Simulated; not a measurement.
## Single-point calculation of PbTe

- system: PbTe (Fm-3m, 2 atoms in the cell)
- method: DFT PBEsol, scalar-relativistic, plane waves, PAW, no spin polarisation

The structure derives from a Materials Project entry. Figures and captions count atoms from 1; the log counts them from 0 in places.

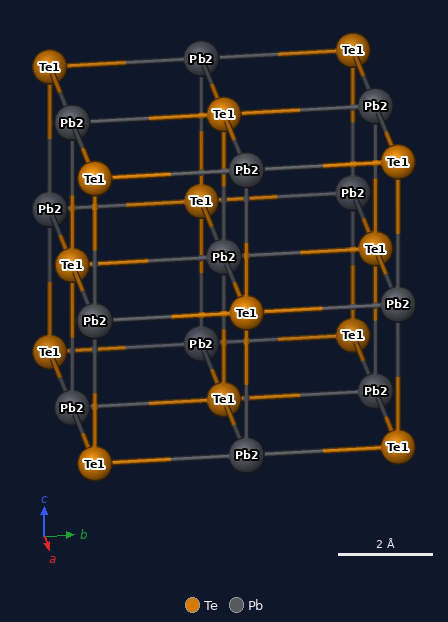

Fig. 1: The structure as given in the input (ball-and-stick view of the cell 4 times as large as that of the calculation, set on its symmetry axes, seen at an oblique angle; atoms are numbered from 1 in the order of the input). An atom can appear more than once, as a periodic image. Near neighbours in the periodic cell (some may lie outside the picture): Te has 6 Pb at 3.27 Å; Pb has 6 Te at 3.27 Å.

**Input file**
```yaml
crystal:
  lattice:
    - [0.0, 3.2708968051, 3.2708968051]
    - [3.2708968051, 0.0, 3.2708968051]
    - [3.2708968051, 3.2708968051, 0.0]
  atoms:
    - { symbol: Te, position: [0.0, 0.0, 0.0] }
    - { symbol: Pb, position: [0.5, 0.5, 0.5] }
basis:
  ecutwfc: 420
kpoints:
  mp_grid: { grid: [6, 6, 6] }
hamiltonian:
  xc: pbesol
scf:
  occupations: { method: gaussian, width: 0.1 }
output:
  forces: true
  stress: true
  eigenvalues: true
```

Command:
```bash
dft run input.yaml --threads 8 --pin off --max-ram 16384MiB --backend cpu --events-out ev --progress --plain --runs-dir out
```

**The program's output**
```
Engine: dft, aarch64-unknown-linux-gnu
Pseudopotentials: kind: paw
Pseudopotential: Te, paw, valence charge 16, recommended cutoff 420 eV (normal), Te.paw
Pseudopotential: Pb, paw, valence charge 14, recommended cutoff 420 eV (normal), Pb.paw
Functional definition: PBEsol
  exchange = pbesol_x
  correlation = pbesol_c
Crystal: 2 atoms, lattice volume = 69.989 Å³
Basis set: ecut = 420 eV, 1363 PW (Γ), exchange–correlation on 64×64×64 points (8 copies of the dense FFT grid, shifted against one another)
Bands: 19, of which v1, the nominal top of the filled ones, is band 15 counted from 1 (14 counted from 0)
Symmetry: 48 space group operations
Space group: Fm-3m (ITA 225), of the structure as read, at distance tolerance 4.1e-5 Å
k-points: 16 of 216
Non-local potential: Te, projectors of the file, l = 0: 2, l = 1: 2, l = 2: 2, l = 3: 2
Non-local potential: Pb, projectors of the file, l = 0: 2, l = 1: 2, l = 2: 2, l = 3: 2
PAW form: soft (Blöchl's): semilocal exchange-correlation on the pseudo side does not see the compensation charge
PAW frozen core: Te, regenerated for the run's functional, and the local potential with it (the file was generated under x = pbe(κ = 0.804, μ = 0.2195149727645171), c = pbe(β = 0.06672455060314922))
PAW frozen core: Pb, regenerated for the run's functional, and the local potential with it (the file was generated under x = pbe(κ = 0.804, μ = 0.2195149727645171), c = pbe(β = 0.06672455060314922))
PAW one-centre angular grid: Te, 590 points (default); XC on 64 Gauss nodes
PAW one-centre angular grid: Pb, 590 points (default); XC on 64 Gauss nodes
Initial density: superposition of atomic densities (neutral atoms: chi_scale 0, normalization atom), corrected by the library's trained network
Initial wavefunctions: pseudopotential atomic-orbital guess
Functional: x = pbesol(κ = 0.804, μ = 0.12345679012345678), c = pbesol(β = 0.046)
SCF iter   1: F=—  HF=-18657.175810 eV  |F-HF|=—  |Δ(HF+E_count)|=         —  Δρ=2.13e-3  dr2=5.59e-3  ethr=1.77e-3  ⟨swp⟩=6.2  Hψ=1512  notcnv=0
preconditioner: auto → none  [insulator: Δε(μ)=0.720 eV  Ē_g=14.537 eV  σ=0.100 eV  W_gap=1.00  n_scr=14 (ndim 8)  ℏωp=19.8 eV  f_vac=0.017  D(μ)=0.00/eV (n_scr^D=0)  ε∞_Penn≈2.9]
SCF iter   2: F=—  HF=-18657.172169 eV  |F-HF|=—  |Δ(HF+E_count)|=   3.64e-3  Δρ=8.61e-4  dr2=6.14e-4  ethr=1.86e-5  ⟨swp⟩=2.5  Hψ=634  notcnv=0
SCF iter   3: F=—  HF=-18657.172043 eV  |F-HF|=—  |Δ(HF+E_count)|=   1.26e-4  Δρ=3.25e-4  dr2=6.36e-5  ethr=2.05e-6  ⟨swp⟩=2.0  Hψ=459  notcnv=0
SCF iter   4: F=—  HF=-18657.172061 eV  |F-HF|=—  |Δ(HF+E_count)|=   1.79e-5  Δρ=1.55e-4  dr2=1.47e-5  ethr=2.12e-7  ⟨swp⟩=1.0  Hψ=304  notcnv=0
SCF iter   5: F=—  HF=-18657.172065 eV  |F-HF|=—  |Δ(HF+E_count)|=   4.56e-6  Δρ=3.20e-5  dr2=6.01e-7  ethr=4.89e-8  ⟨swp⟩=2.1  Hψ=364  notcnv=0
SCF iter   6: F=-18657.172065 eV  HF=-18657.172065 eV  |F-HF|=1.93e-9  |Δ(HF+E_count)|=   1.92e-7  Δρ=3.26e-6  dr2=5.43e-9  ethr=3.33e-10  ⟨swp⟩=6.6  Hψ=1494  notcnv=0
SCF 1 converged in 6 iterations: F = -18657.172065 eV  dr2 = 5.43e-9
  greatest PAW one-centre occupation: 0.998 electrons in one spin orbital (limit 2), on the Te atom at site 0 (counted from 0), in its partial waves of l = 2
```

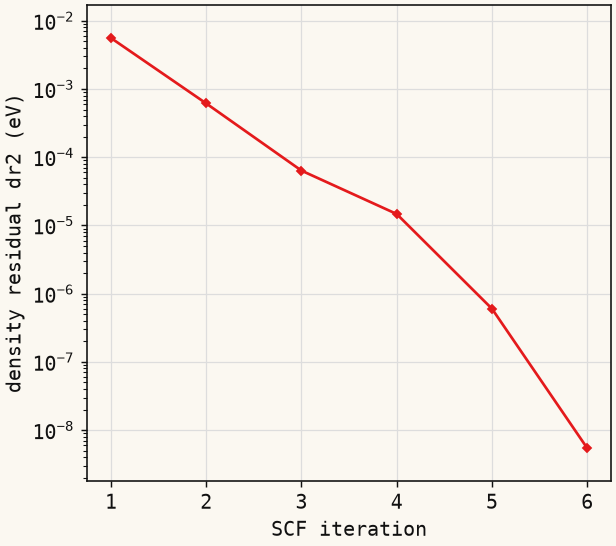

Fig. 2: Convergence of the self-consistent field: density residual dr2 against the SCF iteration. The residual falls at every step.

```
SCF converged after 6 iterations
Free energy (F): -18657.172065 eV
Harris-Foulkes:  -18657.172065 eV  (|F-HF|=1.93e-9)
Internal energy: -18657.172065 eV  (E = F + TS)
E sigma→0 (E₀):  -18657.172065 eV
Fermi energy:    8.321447 eV
--- Per-component energies (eV) ---
  E_band       = -334.015858
  E_kinetic    = 467.577500
  E_local      = -2444.165451  (includes V_loc(G=0)·N_el)
  E_nonlocal   = 44.226212
  E_hartree    = 1274.064908
  E_xc         = -342.240833
  E_vxc        = -236.585961  (∫ρ·V_xc dr)
  E_paw        = -14838.950533  (= ΣΔE_a)
  E_vpaw       = -713.199269  (= ΣTr[D̂ρ^β])
  E_aug_tail   = -0.000153  (compensation charges beyond the density's cutoff)
  E_ewald      = -2818.120647
  E_core_change = 0.436932  (= ΣΔE_core)
  E_smearing   = -0.000000  (= −TS)
  E_closure    = -0.000000  (closes the sum)
  Σ components = -18657.172065   (vs F -18657.172065, Δ=0.00e0)
--- Forces (eV/Å), atoms counted from 1 ---
  atom   1  Te    -0.00000000     0.00000000    -0.00000000
  atom   2  Pb     0.00000000    -0.00000000    -0.00000000
  max |Σ_I F_I| component: 6.78e-29 eV/Å
--- Stress (GPa, compression-positive) ---
       -1.848819      -0.000000      -0.000000
       -0.000000      -1.848819      -0.000000
        0.000000       0.000000      -1.848819
  P = ⅓ Tr σ = -1.8488 GPa (-18.488 kbar)
--- Band table (eV; the first three rows and the last of 16) ---
  k-point 0: bands = ["-28.0141", "-28.0141", "-28.0091", "-28.0091", "-28.0091", "-8.6308", "-8.6308", "-8.6229", "-8.6229", "-8.6229", "-3.7808", "2.2545", "6.7598", "6.7598", "6.7598", "11.9724", "11.9724", "11.9724", "13.8181"]
  k-point 1: bands = ["-28.0141", "-28.0141", "-28.0090", "-28.0090", "-28.0090", "-8.6338", "-8.6338", "-8.6222", "-8.6195", "-8.6195", "-3.5569", "1.6116", "6.8278", "6.8278", "7.0846", "10.8126", "11.0887", "11.0887", "13.6376"]
  k-point 2: bands = ["-28.0140", "-28.0140", "-28.0089", "-28.0088", "-28.0088", "-8.6406", "-8.6406", "-8.6212", "-8.6118", "-8.6118", "-2.9506", "0.3405", "7.0312", "7.0312", "7.5967", "9.4000", "9.8520", "9.8520", "14.5210"]
  k-point 15: bands = ["-28.0143", "-28.0138", "-28.0091", "-28.0086", "-28.0084", "-8.6727", "-8.6288", "-8.6240", "-8.6085", "-8.6003", "-2.1235", "0.2452", "4.0458", "4.8383", "6.8160", "10.7166", "12.3137", "13.7943", "13.8510"]
```

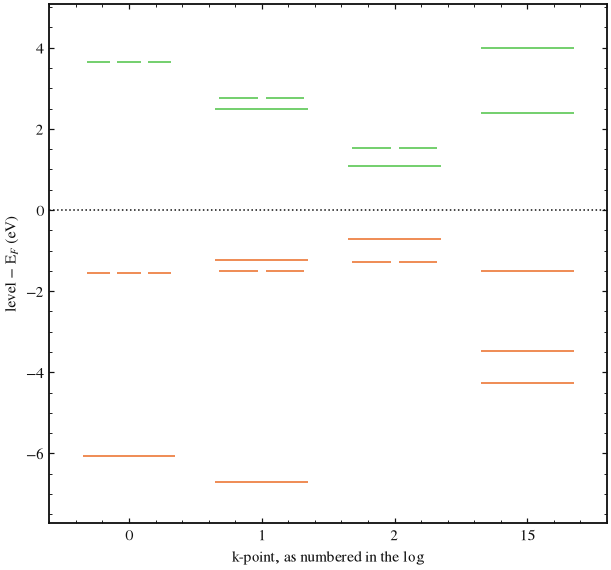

Fig. 3: Kohn–Sham levels near the Fermi level (dotted) at the few k-points that the log prints; levels within 0.02 eV of each other stand side by side. Among these points the highest filled and lowest empty levels are 1.80 eV apart; the gap on the full mesh, 0.74 eV, has an edge at a point that isn't printed.

**Summary**

- outcome: converged
- space group (tolerance 0.01 Å): Fm-3m (225)
- electrons treated: 30
- free energy: −18657.1721 eV
- Fermi energy: 8.321 eV
- gap on the k-point mesh: 0.74 eV
- pressure: −1.85 GPa
- largest force (length of the vector): under 0.001 eV/Å
- hardware: 8 threads of Arm Neoverse V2, 24 GiB of memory available, shared host
- peak memory: 0.29 GiB

**Remarks**

Spin–orbit coupling is left out, which matters for Pb.

Cost: the PBEsol single point behind this (2 atoms in its input) took 0.35 s of wall time on 8 threads of Arm Neoverse V2. The machine was shared, and the program was a development build.
